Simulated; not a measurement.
## SiH₃F: geometry relaxation

System: SiH₃F.
Method: RKS PBE0-D4/def2-TZVP.

Figures and captions count atoms from 1; the log counts them from 0 in places.

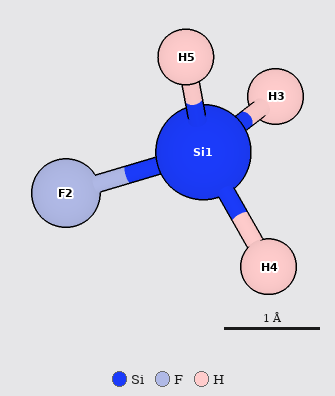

Fig. 1: The input geometry (ball-and-stick view, seen at a tilt; atoms are numbered from 1 in the order of the input).

Input file
```yaml
crystal:
  periodic: [false, false, false]
  atoms:
    - {symbol: Si, position_ang: [-0.014561, 0.060148, 1.904897]}
    - {symbol: F, position_ang: [-0.291600, -1.436024, 1.407487]}
    - {symbol: H, position_ang: [-1.088297, 0.935147, 1.379457]}
    - {symbol: H, position_ang: [1.307826, 0.487567, 1.391933]}
    - {symbol: H, position_ang: [-0.022403, 0.060080, 3.387073]}
basis:
  gaussian: {orbitals: def2-TZVP}
hamiltonian: {xc: pbe0, dispersion: d4}
relax: {f_tol: 0.005, max_steps: 200}
```

Hardware: 4 threads of AMD EPYC, 15 GiB of memory available, shared host.

Launch command:
```bash
dft run in.yaml --threads 4 --pin off --events-out ev --progress --plain --max-ram 9574MiB
```

Output
```
Functional definition: PBE0
  name "PBE0"
  cite "Adamo & Barone, J. Chem. Phys. 110, 6158 (1999) doi:10.1063/1.478522"
  cite "Perdew, Burke & Ernzerhof, Phys. Rev. Lett. 77, 3865 (1996) doi:10.1103/PhysRevLett.77.3865"
  parent pbe
  parameter a = 0.25
  parameter kappa = 0.804
  parameter beta = 0.06672455060314922
  exchange = (1 - a)*pbe_x(kappa = kappa, mu = beta*pi^2/3) + a*exact_x
  correlation = pbe_c(beta = beta)
556 factors; their error is unknown
mean field evaluation 1: about -10638.8759 eV, gradient 3.0e1 eV
mean field evaluation 2: about -10637.2771 eV, gradient 4.6e1 eV
mean field evaluation 4: about -10640.1053 eV, gradient 4.5e-1 eV
mean field evaluation 8: about -10640.1496 eV, gradient 3.5e-3 eV
mean field -10640.14957681 eV, -391.0182847954 hartree, gradient 4.3e-5 eV, S^2 0.000000; 0 other end points of the search recorded, 0 dependent functions left out
the calculation of the forces begins
reference -10640.14960122 eV, -391.0182856925 hartree; 13, 13 occupied and 73, 73 virtual orbitals, 556 factors
relax step   1: F+E_penalty+E_count = -10640.18802065 eV  Δ(F+E_penalty+E_count) = +0.000e0 eV  max|allowed force component| = 4.648e-2 eV/Å  Δτ_max = 0.0000 Å  (20 SCF iters, accepted)
these checks for a lower state are left out or cut short: starts, cluster_reference, orbital_swaps, neighbouring_geometries, increment
556 factors; their error is unknown
mean field evaluation 16: about -10640.1497 eV, gradient 1.9e-4 eV
mean field -10640.14966363 eV, -391.0182879860 hartree, gradient 1.1e-5 eV, S^2 0.000000; 0 other end points of the search recorded, 0 dependent functions left out
the calculation of the forces begins
reference -10640.14968804 eV, -391.0182888831 hartree; 13, 13 occupied and 73, 73 virtual orbitals, 556 factors
relax step   2: F+E_penalty+E_count = -10640.18810851 eV  Δ(F+E_penalty+E_count) = -8.786e-5 eV  max|allowed force component| = 2.021e-2 eV/Å  Δτ_max = 0.0024 Å  (20 SCF iters, accepted)
these checks for a lower state are left out or cut short: starts, cluster_reference, orbital_swaps, neighbouring_geometries, increment
556 factors; their error is unknown
mean field -10640.14967704 eV, -391.0182884786 hartree, gradient 6.8e-5 eV, S^2 0.000000; 0 other end points of the search recorded, 0 dependent functions left out
the calculation of the forces begins
reference -10640.14970145 eV, -391.0182893756 hartree; 13, 13 occupied and 73, 73 virtual orbitals, 556 factors
relax step   3: F+E_penalty+E_count = -10640.18812342 eV  Δ(F+E_penalty+E_count) = -1.491e-5 eV  max|allowed force component| = 2.471e-4 eV/Å  Δτ_max = 0.0012 Å  (17 SCF iters, accepted)
556 factors; their error is unknown
mean field evaluation 32: about -10640.1497 eV, gradient 3.5e-3 eV
```

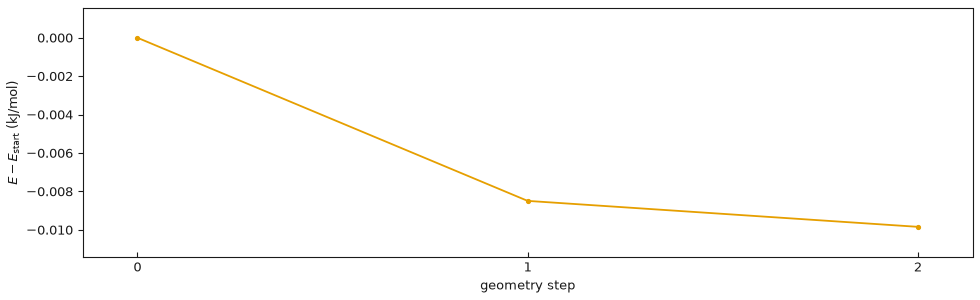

Fig. 2: Progress of the relaxation, step by step (the first geometry is step 0 here and step 1 in the log). After 2 geometry steps the energy has fallen by 0.01 kJ/mol. Largest force component: 0.046 eV/Å at the start, 0.00025 eV/Å at the end. The atoms keep their places after the best rigid fit (all moves are under 0.005 Å).

```
mean field -10640.14967704 eV, -391.0182884786 hartree, gradient 6.8e-5 eV, S^2 0.000000; 1 other end points of the search recorded, 0 dependent functions left out
the calculation of the forces begins
reference -10640.14970145 eV, -391.0182893756 hartree; 13, 13 occupied and 73, 73 virtual orbitals, 556 factors
Total energy: -10640.18814783 eV, -391.0197022543 hartree
Atom 0 at    -0.014834     0.059060     1.906831 Å, force    -0.000030    -0.000155    -0.000033 eV/Å
Atom 1 at    -0.291294    -1.434734     1.405059 Å, force     0.000033     0.000172     0.000008 eV/Å
Atom 2 at    -1.087788     0.934106     1.378943 Å, force    -0.000247     0.000030    -0.000032 eV/Å
Atom 3 at     1.306941     0.486709     1.391443 Å, force     0.000245    -0.000061    -0.000034 eV/Å
Atom 4 at    -0.022060     0.061777     3.388572 Å, force    -0.000000     0.000014     0.000092 eV/Å
Dipole moment:     0.045663     0.246728     0.082882 e Å
```

Trajectory as extended XYZ (Å, eV, eV/Å), 3 frames, from step=1 to step=3
```
5
Properties=species:S:1:pos:R:3:forces:R:3 step=1 energy=-10640.18802
Si   -0.0146    0.0601    1.9049   -0.0103  -0.0465   0.0353
F    -0.2916   -1.4360    1.4075    0.0070   0.0348  -0.0080
H    -1.0883    0.9351    1.3795   -0.0008   0.0008  -0.0105
H     1.3078    0.4876    1.3919    0.0018   0.0001  -0.0106
H    -0.0224    0.0601    3.3871    0.0024   0.0108  -0.0063
5
Properties=species:S:1:pos:R:3:forces:R:3 step=2 energy=-10640.18811
Si   -0.0148    0.0593    1.9072   -0.0038  -0.0202  -0.0053
F    -0.2914   -1.4352    1.4056    0.0035   0.0189   0.0046
H    -1.0869    0.9345    1.3783   -0.0047  -0.0001   0.0024
H     1.3063    0.4874    1.3908    0.0045  -0.0017   0.0022
H    -0.0222    0.0609    3.3891    0.0005   0.0031  -0.0039
5
Properties=species:S:1:pos:R:3:forces:R:3 step=3 energy=-10640.18812
Si   -0.0148    0.0591    1.9068    0.0000  -0.0002   0.0000
F    -0.2913   -1.4347    1.4051    0.0000   0.0002   0.0000
H    -1.0878    0.9341    1.3789   -0.0002   0.0000   0.0000
H     1.3069    0.4867    1.3914    0.0002  -0.0001   0.0000
H    -0.0221    0.0618    3.3886    0.0000   0.0000   0.0001
```

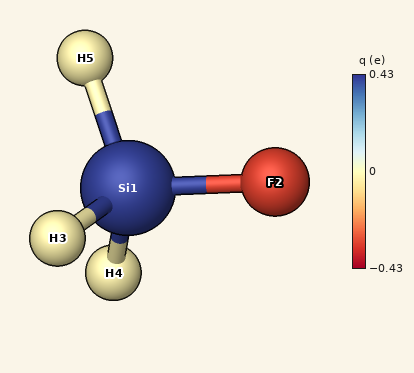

Fig. 3: Mulliken charges, as the colour of each atom (ball-and-stick view, seen at a tilt; atoms are numbered from 1 in the order of the input; Mulliken charges depend strongly on the basis). By element: Si +0.41, F −0.32 and H −0.03 e.

Results in brief

| quantity | value |
| --- | --- |
| outcome | converged |
| total energy | −10640.1881 eV |
| mean-field energy | −10640.1497 eV |
| dispersion energy | −0.0384 eV |
| SCF solution under orbital rotations | stable |
| largest force (length of the vector) at the end | under 0.001 eV/Å |
| dipole moment | 1.27 D |
| wall time | 0.7 s (CPU time 2.2 s) |
| peak memory | 0.52 GiB |
